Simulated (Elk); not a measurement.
W: single-point calculation

W (1 atom in the cell), computed with DFT, PBEsol, all-electron APW+lo, Dirac cores, scalar-relativistic bands; ground state, no spin polarisation (Elk 11.2.3 (patched build)).

The structure derives from an entry of the Crystallography Open Database.

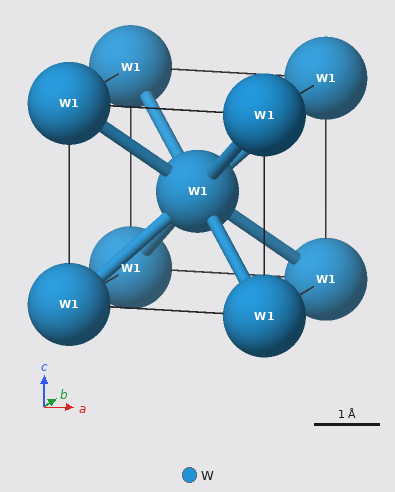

**Figure 1.** The input geometry (ball-and-stick view of the cell 2 times as large as that of the calculation, set on its symmetry axes, seen slightly off an axis; atoms are numbered from 1 in the order of the input).

### Key numbers

- outcome: converged
- space group (tolerance 0.01 Å): Im-3m (229)
- total energy: −16161.397455 hartree
- Fermi energy: 0.546526 hartree
- hardware: 1 thread of AMD EPYC (Zen 3), 16 GiB of memory available, shared host
- wall time: 7.8 s
- peak memory: 0.05 GiB

Spin–orbit coupling is left out, which matters for W.

### The input (elk.in)
```
tasks
  0

xctype
  22

rgkmax
  7.5

gmaxvr
  14.0

lmaxapw
  9

lmaxo
  7

lmaxi
  2

nrmtscf
  1.5

lradstp
  4

nempty
  5

epspot
  1e-06

epsengy
  0.0001

maxscl
  150

swidth
  0.001

sppath
  './'

avec
  -2.99019868467 2.99019868467 2.99019868467
  2.99019868467 -2.99019868467 2.99019868467
  2.99019868467 2.99019868467 -2.99019868467

atoms
  1
  'W.in'
  1
  0.000000000000 0.000000000000 0.000000000000   0.000 0.000 0.000

ngridk
  12 12 12
```

Launched with:
```bash
OMP_NUM_THREADS=1 elk
```

### Standard output
```
┌─────────────────────────────────┐
│ Elk code version 11.2.3 started │
└─────────────────────────────────┘

Info(readinput): the functional depends on the density's gradient
 twice the muffin-tin radial points are taken where nrmtscf is not given

┌──────────────────┐
│ Current task : 0 │
└──────────────────┘

┌──────────────────┐
│ Elk code stopped │
└──────────────────┘
```

### INFO.OUT (set-up, first and last loops)
```
┌─────────────────────────┐
│ Elk code version 11.2.3 │
└─────────────────────────┘

All units are atomic (Hartree, Bohr, etc.)

┌─────────────────────────────────────────────────┐
│ Ground-state run starting from atomic densities │
└─────────────────────────────────────────────────┘

Lattice vectors :
  -2.990198685       2.990198685       2.990198685
   2.990198685      -2.990198685       2.990198685
   2.990198685       2.990198685      -2.990198685

Reciprocal lattice vectors :
 -0.2123030796E-16   1.050630070       1.050630070
   1.050630070     -0.2123030796E-16   1.050630070
   1.050630070       1.050630070     -0.2123030796E-16

Unit cell volume      :    106.9449125
Brillouin zone volume :    2.319420415

Muffin-tin inner radius fraction :   0.1000000000E-01

Nuclei treated as point charges

Species : 1 (W)
 parameters loaded from : W.in
 name : tungsten
 nuclear charge    :   -74.00000000
 electronic charge :    74.00000000
 atomic mass :    335119.8193
 muffin-tin radius :    2.380000000
 number of radial points in muffin-tin :   1049
 inner part over the whole radius :   0.9947706319E-02
 number on inner part of muffin-tin    :    757
 approximate nuclear radius :   0.1010025921E-03
 number of mesh points to nuclear radius :    411
 atomic positions (lattice), magnetic fields (Cartesian) :
  1 :   0.00000000  0.00000000  0.00000000    0.00000000  0.00000000  0.00000000

Total number of atoms per unit cell :    1
Total muffin-tin volume :    56.47022010
 ratio of muffin-tin to unit cell volume :   0.5280309157

Spin treatment :
 spin-unpolarised

Number of Bravais lattice symmetries :   48
Number of crystal symmetries         :   48
Crystal has inversion symmetry
Real symmetric eigensolver will be used

k-point grid :     12    12    12
k-point offset :    0.000000000       0.000000000       0.000000000
k-point set is reduced with full crystal symmetry group
Total number of k-points :       72

Muffin-tin radius times maximum |G+k| :    7.500000000
 using average radius
Maximum |G+k| for APW functions       :    3.151260504
Maximum (1/2)|G+k|²                   :    4.965221383
Maximum |G| for potential and density :    14.00000000
Constant for pseudocharge density :    8
 order of it for each species :   15
 order of it for pair densities of each species (exact exchange by exxq0 0: 16) :   11
Radial integration step length :    4

G-vector grid sizes :     24    24    24
Number of G-vectors :     4921

Maximum angular momentum used for
 APW functions            :    9
 outer part of muffin-tin :    7
 inner part of muffin-tin :    2

Total nuclear charge    :   -74.00000000
Total core charge       :    46.00000000
Total valence charge    :    28.00000000
Total excess charge     :    0.000000000
Total electronic charge :    74.00000000

Effective Wigner radius, rₛ :   0.7013690545

Number of empty states         :      5
Total number of valence states :     20
Total number of core states    :     46

Third-order local-orbitals added for an l without core states : T
Total number of local-orbitals :     39

Exchange-correlation functional :     22     0     0
 PBEsol, Phys. Rev. Lett. 100, 136406 (2008)
 gradient requirement :    1
 generalised gradient approximation (GGA)

Smearing type :    3
 Fermi-Dirac
Smearing width :   0.1000000000E-02
Effective electronic temperature (K) :    315.7750248

Mixing type :    3
 Broyden mixing, J. Phys. A: Math. Gen. 17, L317 (1984)

Kohn-Sham potential initialised from atomic data

┌──────────────────────────────┐
│ Self-consistent loop started │
└──────────────────────────────┘

┌─────────────────┐
│ Loop number : 1 │
└─────────────────┘

Energies :
 Fermi                       :     0.38557002776942
 sum of occupied eigenvalues :     -9890.7832162605
 electron kinetic            :      18201.234707602
 core electron kinetic       :      17565.701238460
 Coulomb                     :     -34042.749423317
 Coulomb potential           :     -27672.657330125
 nuclear-nuclear             :     -1666.1470082772
 electron-nuclear            :     -37118.484402127
 Hartree                     :      4741.8819870870
 Madelung                    :     -20206.420758254
 xc potential                :     -419.36059373688
 exchange                    :     -315.31056888801
 correlation                 :     -5.0456157116408
 electron entropic           :    -0.35678761047763E-04
 total energy                :     -16161.870935994

Charges :
 core                        :    46.00000000
 valence                     :    28.00000000
 interstitial                :    2.519849606
 muffin-tins (core leakage)
  species : 1 (W)
   atom 1                    :    71.48015039     (  0.1783555717E-05)
 total in muffin-tins        :    71.48015039
 total calculated charge     :    74.00028782
 total charge                :    74.00000000
 error                       :   0.2878194688E-03

[... loops left out ...]

┌──────────────────┐
│ Loop number : 15 │
└──────────────────┘

Energies :
 Fermi                       :     0.54652633497148
 sum of occupied eigenvalues :     -9883.6709645831
 electron kinetic            :      18207.238352493
 core electron kinetic       :      17566.502853294
 Coulomb                     :     -34048.016711599
 Coulomb potential           :     -27668.635270870
 nuclear-nuclear             :     -1666.1470082772
 electron-nuclear            :     -37133.311729197
 Hartree                     :      4751.4420258753
 Madelung                    :     -20213.699076163
 xc potential                :     -422.27404620557
 exchange                    :     -315.57179949896
 correlation                 :     -5.0472239202109
 electron entropic           :    -0.72814171564085E-04
 total energy                :     -16161.397455339

Charges :
 core                        :    46.00000000
 valence                     :    28.00000000
 interstitial                :    2.393206441
 muffin-tins (core leakage)
  species : 1 (W)
   atom 1                    :    71.60679356     (  0.1613330198E-05)
 total in muffin-tins        :    71.60679356
 total calculated charge     :    74.00028195
 total charge                :    74.00000000
 error                       :   0.2819530212E-03

┌──────────────────────────────┐
│ Self-consistent loop stopped │
└──────────────────────────────┘

Wrote STATE.OUT
```

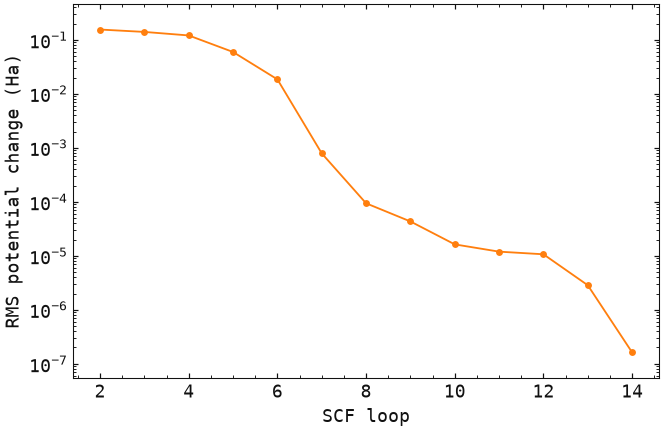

**Figure 2.** Convergence of the self-consistent field: RMS potential change against the SCF loop. The residual falls at every step.
